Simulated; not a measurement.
# NaGe (doublet): PBE, BLYP, r2SCAN, B97M-V, PBE0, B3LYP, wB97M-V over vertical spin and charge gaps, def2-QZVPP

Aim: run NaGe (doublet) with these functionals over vertical spin and charge gaps, and hold them against the top wave-function level at the same points.

The runs use an electronic-structure code, Gaussian basis; def2-QZVPP, all electrons in the functionals.

The runs, in order: PBE, BLYP, r2SCAN, B97M-V, PBE0, B3LYP, wB97M-V, at charge 0, doublet; charge 0, quartet; charge 1, singlet; charge 1, triplet.

8 further runs of the same task are left out: 8 set aside as unsound or not needed.

## 1. The geometry

The geometry is a PBE0/def2-TZVP stationary point (not a proven minimum). No spin-orbit coupling is included. The filled d shell of Ge may be among the frozen orbitals whatever the setting's name suggests; the logs give the count.

2 atoms, charge 0, spin multiplicity 2.

Atoms are counted from 1 here; the program's logs count them from 0.

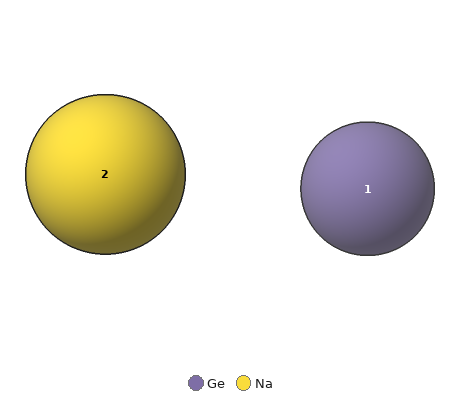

The structure; germanium purple, sodium yellow; atoms are numbered from 1 in the order of the file.

No dispersion term is added; B97M-V, wB97M-V hold VV10 nonlocal correlation. B3LYP takes the VWN-RPA correlation.

The geometry shown and the zero of energy belong to the point charge 0, doublet. The yardstick, RCCSD(T), and other wave-function levels (R restricted, U unrestricted, valence and pair active spaces) come from earlier runs.

## 2. PBE, charge 0, doublet

The input, in.yaml:

```yaml
crystal:
  periodic: [false, false, false]
  atoms:
    - {symbol: Ge, position_ang: [0.000000, 0.000000, 0.000000]}
    - {symbol: Na, position_ang: [0.000000, 0.000000, 2.818200]}
basis:
  gaussian: {orbitals: "def2-QZVPP.json"}
magnetization: {spin_polarized: true, initial_magnetization: 1}
hamiltonian: {xc: {name: PBE}}
output: {orbitals: {seedname: orbitals}}
```

Command:

```sh
> dft run in.yaml --threads 1 --pin off --events-out ev --progress --plain --max-ram 2393MiB
```

Standard output (excerpt; [...] marks lines left out):

```text
Functional definition: PBE
  name "PBE"
  cite "Perdew, Burke & Ernzerhof, Phys. Rev. Lett. 77, 3865 (1996) doi:10.1103/PhysRevLett.77.3865"
  parent pbe
[...]
844 factors; their error is unknown
[...]
mean field -60922.52380977 eV, -2238.8614552394 hartree, gradient 2.5e-6 eV, S^2 1.442902; 16 other end points of the search recorded, 0 dependent functions left out
reference -60922.52385893 eV, -2238.8614570457 hartree; 22, 21 occupied and 125, 126 virtual orbitals, 844 factors
Total energy: -60922.52385893 eV, -2238.8614570457 hartree
```

Wall time 62 s (1 thread of Arm Neoverse N1, shared host); peak memory 0.3 GiB.

From the report: ⟨S²⟩ of the determinant 1.443 (pure doublet: 0.75). The determinant is far from a pure spin state, so its energy mixes those of several spin states (harmless only where they are near-degenerate, as at dissociation).

## 3. PBE, charge 0, quartet

in.yaml: that of step 2 with these lines changed.

```diff
@@ -7,3 +7,3 @@
   gaussian: {orbitals: "def2-QZVPP.json"}
-magnetization: {spin_polarized: true, initial_magnetization: 1}
+magnetization: {spin_polarized: true, initial_magnetization: 3}
 hamiltonian: {xc: {name: PBE}}
```

Launched as before.

Standard output (excerpt; [...] marks lines left out):

```text
Functional definition: PBE
  name "PBE"
  cite "Perdew, Burke & Ernzerhof, Phys. Rev. Lett. 77, 3865 (1996) doi:10.1103/PhysRevLett.77.3865"
  parent pbe
[...]
844 factors; their error is unknown
[...]
mean field -60922.71508487 eV, -2238.8684844695 hartree, gradient 7.5e-5 eV, S^2 3.750746; 3 other end points of the search recorded, 0 dependent functions left out
reference -60922.71514408 eV, -2238.8684866456 hartree; 23, 20 occupied and 124, 127 virtual orbitals, 844 factors
Total energy: -60922.71514408 eV, -2238.8684866456 hartree
```

It took 17 s on 1 thread of Arm Neoverse N1, shared host; peak memory 0.27 GiB.

From the report: ⟨S²⟩ of the determinant 3.751 (pure quartet: 3.75).

From charge 0, doublet: -18.5 kJ/mol.

## 4. PBE, charge 1, singlet

in.yaml: that of step 3 with these lines changed.

```diff
@@ -7,3 +7,4 @@
   gaussian: {orbitals: "def2-QZVPP.json"}
-magnetization: {spin_polarized: true, initial_magnetization: 3}
+total_charge: 1
+magnetization: {spin_polarized: true, initial_magnetization: 0}
 hamiltonian: {xc: {name: PBE}}
```

The command is unchanged.

Standard output (excerpt; [...] marks lines left out):

```text
Functional definition: PBE
  name "PBE"
  cite "Perdew, Burke & Ernzerhof, Phys. Rev. Lett. 77, 3865 (1996) doi:10.1103/PhysRevLett.77.3865"
  parent pbe
[...]
844 factors; their error is unknown
[...]
mean field -60916.38855417 eV, -2238.6359887547 hartree, gradient 1.5e-5 eV, S^2 0.851769; 14 other end points of the search recorded, 0 dependent functions left out
reference -60916.38859785 eV, -2238.6359903598 hartree; 21, 21 occupied and 126, 126 virtual orbitals, 844 factors
Total energy: -60916.38859785 eV, -2238.6359903598 hartree
```

It took 55 s on 1 thread of Arm Neoverse N1, shared host; peak memory 0.3 GiB.

From the report: ⟨S²⟩ of the determinant 0.852 (pure singlet: 0.00). The determinant is far from a pure spin state, so its energy mixes those of several spin states (harmless only where they are near-degenerate, as at dissociation).

From charge 0, doublet: +592.0 kJ/mol.

## 5. PBE, charge 1, triplet

in.yaml: that of step 4 with these lines changed.

```diff
@@ -8,3 +8,3 @@
 total_charge: 1
-magnetization: {spin_polarized: true, initial_magnetization: 0}
+magnetization: {spin_polarized: true, initial_magnetization: 2}
 hamiltonian: {xc: {name: PBE}}
```

Launched as before.

Standard output (excerpt; [...] marks lines left out):

```text
Functional definition: PBE
  name "PBE"
  cite "Perdew, Burke & Ernzerhof, Phys. Rev. Lett. 77, 3865 (1996) doi:10.1103/PhysRevLett.77.3865"
  parent pbe
[...]
844 factors; their error is unknown
[...]
mean field -60916.51814362 eV, -2238.6407510791 hartree, gradient 2.4e-6 eV, S^2 2.002054; 6 other end points of the search recorded, 0 dependent functions left out
reference -60916.51818977 eV, -2238.6407527749 hartree; 22, 20 occupied and 125, 127 virtual orbitals, 844 factors
Total energy: -60916.51818977 eV, -2238.6407527749 hartree
```

Wall time 23 s (1 thread of Arm Neoverse N1, shared host); peak memory 0.27 GiB.

From the report: ⟨S²⟩ of the determinant 2.002 (pure triplet: 2.00).

From charge 0, doublet: +579.5 kJ/mol.

## 6. BLYP, charge 0, doublet

The input, in.yaml:

```yaml
crystal:
  periodic: [false, false, false]
  atoms:
    - {symbol: Ge, position_ang: [0.000000, 0.000000, 0.000000]}
    - {symbol: Na, position_ang: [0.000000, 0.000000, 2.818200]}
basis:
  gaussian: {orbitals: "def2-QZVPP.json"}
magnetization: {spin_polarized: true, initial_magnetization: 1}
hamiltonian: {xc: {name: BLYP}}
```

Same command.

Standard output (excerpt; [...] marks lines left out):

```text
Functional definition: BLYP
  name "BLYP"
  cite "Becke, Phys. Rev. A 38, 3098 (1988) doi:10.1103/PhysRevA.38.3098"
  cite "Lee, Yang & Parr, Phys. Rev. B 37, 785 (1988) doi:10.1103/PhysRevB.37.785"
[...]
844 factors; their error is unknown
[...]
mean field -60936.06902978 eV, -2239.3592328934 hartree, gradient 2.4e-5 eV, S^2 1.356258; 19 other end points of the search recorded, 0 dependent functions left out
reference -60936.06929236 eV, -2239.3592425431 hartree; 22, 21 occupied and 125, 126 virtual orbitals, 844 factors
Total energy: -60936.06929236 eV, -2239.3592425431 hartree
```

Wall time 80 s (1 thread of Arm Neoverse N1, shared host); peak memory 0.32 GiB.

From the report: ⟨S²⟩ of the determinant 1.356 (pure doublet: 0.75). The determinant is far from a pure spin state, so its energy mixes those of several spin states (harmless only where they are near-degenerate, as at dissociation).

## 7. BLYP, charge 0, quartet

in.yaml: that of step 6 with these lines changed.

```diff
@@ -7,3 +7,3 @@
   gaussian: {orbitals: "def2-QZVPP.json"}
-magnetization: {spin_polarized: true, initial_magnetization: 1}
+magnetization: {spin_polarized: true, initial_magnetization: 3}
 hamiltonian: {xc: {name: BLYP}}
```

Same command.

Standard output (excerpt; [...] marks lines left out):

```text
Functional definition: BLYP
  name "BLYP"
  cite "Becke, Phys. Rev. A 38, 3098 (1988) doi:10.1103/PhysRevA.38.3098"
  cite "Lee, Yang & Parr, Phys. Rev. B 37, 785 (1988) doi:10.1103/PhysRevB.37.785"
[...]
844 factors; their error is unknown
[...]
mean field -60936.06739229 eV, -2239.3591727165 hartree, gradient 2.0e-5 eV, S^2 3.750461; 5 other end points of the search recorded, 0 dependent functions left out
reference -60936.06766151 eV, -2239.3591826103 hartree; 23, 20 occupied and 124, 127 virtual orbitals, 844 factors
Total energy: -60936.06766151 eV, -2239.3591826103 hartree
```

Run time: 19 s. Hardware: 1 thread of Arm Neoverse N1, shared host; peak memory 0.27 GiB.

From the report: ⟨S²⟩ of the determinant 3.750 (pure quartet: 3.75).

From charge 0, doublet: +0.2 kJ/mol.

## 8. BLYP, charge 1, singlet

in.yaml: that of step 7 with these lines changed.

```diff
@@ -7,3 +7,4 @@
   gaussian: {orbitals: "def2-QZVPP.json"}
-magnetization: {spin_polarized: true, initial_magnetization: 3}
+total_charge: 1
+magnetization: {spin_polarized: true, initial_magnetization: 0}
 hamiltonian: {xc: {name: BLYP}}
```

Same command.

Standard output (excerpt; [...] marks lines left out):

```text
Functional definition: BLYP
  name "BLYP"
  cite "Becke, Phys. Rev. A 38, 3098 (1988) doi:10.1103/PhysRevA.38.3098"
  cite "Lee, Yang & Parr, Phys. Rev. B 37, 785 (1988) doi:10.1103/PhysRevB.37.785"
[...]
844 factors; their error is unknown
[...]
mean field -60930.05974025 eV, -2239.1383955763 hartree, gradient 1.1e-5 eV, S^2 0.817298; 16 other end points of the search recorded, 0 dependent functions left out
reference -60930.06003674 eV, -2239.1384064722 hartree; 21, 21 occupied and 126, 126 virtual orbitals, 844 factors
Total energy: -60930.06003674 eV, -2239.1384064722 hartree
```

Run time: 73 s. Hardware: 1 thread of Arm Neoverse N1, shared host; peak memory 0.32 GiB.

From the report: ⟨S²⟩ of the determinant 0.817 (pure singlet: 0.00). The determinant is far from a pure spin state, so its energy mixes those of several spin states (harmless only where they are near-degenerate, as at dissociation).

From charge 0, doublet: +579.8 kJ/mol.

## 9. BLYP, charge 1, triplet

in.yaml: that of step 8 with these lines changed.

```diff
@@ -8,3 +8,3 @@
 total_charge: 1
-magnetization: {spin_polarized: true, initial_magnetization: 0}
+magnetization: {spin_polarized: true, initial_magnetization: 2}
 hamiltonian: {xc: {name: BLYP}}
```

Same command.

Standard output (excerpt; [...] marks lines left out):

```text
Functional definition: BLYP
  name "BLYP"
  cite "Becke, Phys. Rev. A 38, 3098 (1988) doi:10.1103/PhysRevA.38.3098"
  cite "Lee, Yang & Parr, Phys. Rev. B 37, 785 (1988) doi:10.1103/PhysRevB.37.785"
[...]
844 factors; their error is unknown
[...]
mean field -60930.08970778 eV, -2239.1394968626 hartree, gradient 2.3e-5 eV, S^2 2.001459; 6 other end points of the search recorded, 0 dependent functions left out
reference -60930.08999472 eV, -2239.1395074077 hartree; 22, 20 occupied and 125, 127 virtual orbitals, 844 factors
Total energy: -60930.08999472 eV, -2239.1395074077 hartree
```

Wall time 26 s (1 thread of Arm Neoverse N1, shared host); peak memory 0.27 GiB.

From the report: ⟨S²⟩ of the determinant 2.001 (pure triplet: 2.00).

From charge 0, doublet: +576.9 kJ/mol.

## 10. r2SCAN, charge 0, doublet

The input, in.yaml:

```yaml
crystal:
  periodic: [false, false, false]
  atoms:
    - {symbol: Ge, position_ang: [0.000000, 0.000000, 0.000000]}
    - {symbol: Na, position_ang: [0.000000, 0.000000, 2.818200]}
basis:
  gaussian: {orbitals: "def2-QZVPP.json"}
magnetization: {spin_polarized: true, initial_magnetization: 1}
hamiltonian: {xc: {name: r2SCAN}}
```

Launched as before.

Standard output (excerpt; [...] marks lines left out):

```text
Functional definition: r2SCAN
  name "r2SCAN"
  cite "Furness, Kaplan, Ning, Perdew & Sun, J. Phys. Chem. Lett. 11, 8208 (2020) doi:10.1021/acs.jpclett.0c02405"
  cite "Furness, Kaplan, Ning, Perdew & Sun, J. Phys. Chem. Lett. 11, 9248 (2020) doi:10.1021/acs.jpclett.0c03077"
  parent r2scan
[...]
844 factors; their error is unknown
[...]
mean field -60933.04114443 eV, -2239.2479601591 hartree, gradient 4.4e-6 eV, S^2 1.620891; 20 other end points of the search recorded, 0 dependent functions left out
reference -60933.04117725 eV, -2239.2479613653 hartree; 22, 21 occupied and 125, 126 virtual orbitals, 844 factors
Total energy: -60933.04117725 eV, -2239.2479613653 hartree
```

It took 3.1 min on 1 thread of Arm Neoverse N1, shared host; peak memory 0.35 GiB.

From the report: ⟨S²⟩ of the determinant 1.621 (pure doublet: 0.75). The determinant is far from a pure spin state, so its energy mixes those of several spin states (harmless only where they are near-degenerate, as at dissociation).

## 11. r2SCAN, charge 0, quartet

in.yaml: that of step 10 with these lines changed.

```diff
@@ -7,3 +7,3 @@
   gaussian: {orbitals: "def2-QZVPP.json"}
-magnetization: {spin_polarized: true, initial_magnetization: 1}
+magnetization: {spin_polarized: true, initial_magnetization: 3}
 hamiltonian: {xc: {name: r2SCAN}}
```

Same command.

Standard output (excerpt; [...] marks lines left out):

```text
Functional definition: r2SCAN
  name "r2SCAN"
  cite "Furness, Kaplan, Ning, Perdew & Sun, J. Phys. Chem. Lett. 11, 8208 (2020) doi:10.1021/acs.jpclett.0c02405"
  cite "Furness, Kaplan, Ning, Perdew & Sun, J. Phys. Chem. Lett. 11, 9248 (2020) doi:10.1021/acs.jpclett.0c03077"
  parent r2scan
[...]
844 factors; their error is unknown
[...]
mean field -60933.28098809 eV, -2239.2567742509 hartree, gradient 3.4e-5 eV, S^2 3.751685; 0 other end points of the search recorded, 0 dependent functions left out
reference -60933.28102040 eV, -2239.2567754383 hartree; 23, 20 occupied and 124, 127 virtual orbitals, 844 factors
Total energy: -60933.28102040 eV, -2239.2567754383 hartree
```

It took 16 s on 1 thread of Arm Neoverse N1, shared host.

From the report: ⟨S²⟩ of the determinant 3.752 (pure quartet: 3.75).

From charge 0, doublet: -23.1 kJ/mol.

## 12. r2SCAN, charge 1, singlet

in.yaml: that of step 11 with these lines changed.

```diff
@@ -7,3 +7,4 @@
   gaussian: {orbitals: "def2-QZVPP.json"}
-magnetization: {spin_polarized: true, initial_magnetization: 3}
+total_charge: 1
+magnetization: {spin_polarized: true, initial_magnetization: 0}
 hamiltonian: {xc: {name: r2SCAN}}
```

Same command.

Standard output (excerpt; [...] marks lines left out):

```text
Functional definition: r2SCAN
  name "r2SCAN"
  cite "Furness, Kaplan, Ning, Perdew & Sun, J. Phys. Chem. Lett. 11, 8208 (2020) doi:10.1021/acs.jpclett.0c02405"
  cite "Furness, Kaplan, Ning, Perdew & Sun, J. Phys. Chem. Lett. 11, 9248 (2020) doi:10.1021/acs.jpclett.0c03077"
  parent r2scan
[...]
844 factors; their error is unknown
[...]
mean field -60926.89795501 eV, -2239.0222021119 hartree, gradient 9.2e-6 eV, S^2 0.937126; 14 other end points of the search recorded, 0 dependent functions left out
reference -60926.89797158 eV, -2239.0222027209 hartree; 21, 21 occupied and 126, 126 virtual orbitals, 844 factors
Total energy: -60926.89797158 eV, -2239.0222027209 hartree
```

It took 2.2 min on 1 thread of Arm Neoverse N1, shared host; peak memory 0.37 GiB.

From the report: ⟨S²⟩ of the determinant 0.937 (pure singlet: 0.00). The determinant is far from a pure spin state, so its energy mixes those of several spin states (harmless only where they are near-degenerate, as at dissociation).

From charge 0, doublet: +592.7 kJ/mol.

## 13. r2SCAN, charge 1, triplet

in.yaml: that of step 12 with these lines changed.

```diff
@@ -8,3 +8,3 @@
 total_charge: 1
-magnetization: {spin_polarized: true, initial_magnetization: 0}
+magnetization: {spin_polarized: true, initial_magnetization: 2}
 hamiltonian: {xc: {name: r2SCAN}}
```

Launched as before.

Standard output (excerpt; [...] marks lines left out):

```text
Functional definition: r2SCAN
  name "r2SCAN"
  cite "Furness, Kaplan, Ning, Perdew & Sun, J. Phys. Chem. Lett. 11, 8208 (2020) doi:10.1021/acs.jpclett.0c02405"
  cite "Furness, Kaplan, Ning, Perdew & Sun, J. Phys. Chem. Lett. 11, 9248 (2020) doi:10.1021/acs.jpclett.0c03077"
  parent r2scan
[...]
844 factors; their error is unknown
[...]
mean field -60927.04876145 eV, -2239.0277441463 hartree, gradient 1.6e-5 eV, S^2 2.005421; 6 other end points of the search recorded, 0 dependent functions left out
reference -60927.04877754 eV, -2239.0277447377 hartree; 22, 20 occupied and 125, 127 virtual orbitals, 844 factors
Total energy: -60927.04877754 eV, -2239.0277447377 hartree
```

Wall time 48 s (1 thread of Arm Neoverse N1, shared host); peak memory 0.32 GiB.

From the report: ⟨S²⟩ of the determinant 2.005 (pure triplet: 2.00).

From charge 0, doublet: +578.2 kJ/mol.

## 14. B97M-V, charge 0, doublet

The input, in.yaml:

```yaml
crystal:
  periodic: [false, false, false]
  atoms:
    - {symbol: Ge, position_ang: [0.000000, 0.000000, 0.000000]}
    - {symbol: Na, position_ang: [0.000000, 0.000000, 2.818200]}
basis:
  gaussian: {orbitals: "def2-QZVPP.json"}
magnetization: {spin_polarized: true, initial_magnetization: 1}
hamiltonian: {xc: {name: B97M-V}}
```

The command is unchanged.

Standard output (excerpt; [...] marks lines left out):

```text
Functional definition: B97M-V
  name "B97M-V"
  cite "Mardirossian & Head-Gordon, J. Chem. Phys. 142, 074111 (2015) doi:10.1063/1.4907719"
  cite "Becke, J. Chem. Phys. 107, 8554 (1997) doi:10.1063/1.475007"
  cite "Vydrov & Van Voorhis, J. Chem. Phys. 133, 244103 (2010) doi:10.1063/1.3521275"
  # Of w^i u^j: cxij and so on, Table III.
[...]
  gx(w, u) = cx00 + cx01*u + cx02*u^2 + (cx10 + cx11*u)*w
[...]
  gos(w, u) = cos00 + cos01*u + cos03*u^3 + cos10*w + cos32*w^3*u^2
[...]
      + integral(e_c_pw_mod_opposite_spin*gos(b97_w_opposite, b97_u_opposite)) + vv10(b, c)
844 factors; their error is unknown
[...]
mean field -60922.14842844 eV, -2238.8476602296 hartree, gradient 2.0e-5 eV, S^2 1.363554; 20 other end points of the search recorded, 0 dependent functions left out
reference -60922.14850550 eV, -2238.8476630618 hartree; 22, 21 occupied and 125, 126 virtual orbitals, 844 factors
Total energy: -60922.14850550 eV, -2238.8476630618 hartree
```

It took 3.8 min on 1 thread of Arm Neoverse N1, shared host; peak memory 0.44 GiB.

From the report: ⟨S²⟩ of the determinant 1.364 (pure doublet: 0.75). The determinant is far from a pure spin state, so its energy mixes those of several spin states (harmless only where they are near-degenerate, as at dissociation).

## 15. B97M-V, charge 0, quartet

in.yaml: that of step 14 with these lines changed.

```diff
@@ -7,3 +7,3 @@
   gaussian: {orbitals: "def2-QZVPP.json"}
-magnetization: {spin_polarized: true, initial_magnetization: 1}
+magnetization: {spin_polarized: true, initial_magnetization: 3}
 hamiltonian: {xc: {name: B97M-V}}
```

Same command.

Standard output (excerpt; [...] marks lines left out):

```text
Functional definition: B97M-V
  name "B97M-V"
  cite "Mardirossian & Head-Gordon, J. Chem. Phys. 142, 074111 (2015) doi:10.1063/1.4907719"
  cite "Becke, J. Chem. Phys. 107, 8554 (1997) doi:10.1063/1.475007"
  cite "Vydrov & Van Voorhis, J. Chem. Phys. 133, 244103 (2010) doi:10.1063/1.3521275"
  # Of w^i u^j: cxij and so on, Table III.
[...]
  gx(w, u) = cx00 + cx01*u + cx02*u^2 + (cx10 + cx11*u)*w
[...]
  gos(w, u) = cos00 + cos01*u + cos03*u^3 + cos10*w + cos32*w^3*u^2
[...]
      + integral(e_c_pw_mod_opposite_spin*gos(b97_w_opposite, b97_u_opposite)) + vv10(b, c)
844 factors; their error is unknown
[...]
mean field -60922.35715500 eV, -2238.8553307893 hartree, gradient 6.1e-5 eV, S^2 3.752962; 3 other end points of the search recorded, 0 dependent functions left out
reference -60922.35724169 eV, -2238.8553339753 hartree; 23, 20 occupied and 124, 127 virtual orbitals, 844 factors
Total energy: -60922.35724169 eV, -2238.8553339753 hartree
```

Run time: 50 s. Hardware: 1 thread of Arm Neoverse N1, shared host; peak memory 0.4 GiB.

From the report: ⟨S²⟩ of the determinant 3.753 (pure quartet: 3.75).

From charge 0, doublet: -20.1 kJ/mol.

## 16. B97M-V, charge 1, singlet

in.yaml: that of step 15 with these lines changed.

```diff
@@ -7,3 +7,4 @@
   gaussian: {orbitals: "def2-QZVPP.json"}
-magnetization: {spin_polarized: true, initial_magnetization: 3}
+total_charge: 1
+magnetization: {spin_polarized: true, initial_magnetization: 0}
 hamiltonian: {xc: {name: B97M-V}}
```

The command is unchanged.

Standard output (excerpt; [...] marks lines left out):

```text
Functional definition: B97M-V
  name "B97M-V"
  cite "Mardirossian & Head-Gordon, J. Chem. Phys. 142, 074111 (2015) doi:10.1063/1.4907719"
  cite "Becke, J. Chem. Phys. 107, 8554 (1997) doi:10.1063/1.475007"
  cite "Vydrov & Van Voorhis, J. Chem. Phys. 133, 244103 (2010) doi:10.1063/1.3521275"
  # Of w^i u^j: cxij and so on, Table III.
[...]
  gx(w, u) = cx00 + cx01*u + cx02*u^2 + (cx10 + cx11*u)*w
[...]
  gos(w, u) = cos00 + cos01*u + cos03*u^3 + cos10*w + cos32*w^3*u^2
[...]
      + integral(e_c_pw_mod_opposite_spin*gos(b97_w_opposite, b97_u_opposite)) + vv10(b, c)
844 factors; their error is unknown
[...]
mean field -60916.15976092 eV, -2238.6275807578 hartree, gradient 7.9e-6 eV, S^2 0.818484; 16 other end points of the search recorded, 0 dependent functions left out
reference -60916.15982146 eV, -2238.6275829824 hartree; 21, 21 occupied and 126, 126 virtual orbitals, 844 factors
Total energy: -60916.15982146 eV, -2238.6275829824 hartree
```

Run time: 3.2 min. Hardware: 1 thread of Arm Neoverse N1, shared host; peak memory 0.44 GiB.

From the report: ⟨S²⟩ of the determinant 0.818 (pure singlet: 0.00). The determinant is far from a pure spin state, so its energy mixes those of several spin states (harmless only where they are near-degenerate, as at dissociation).

From charge 0, doublet: +577.8 kJ/mol.

(Part 1 of 2 ends here.)
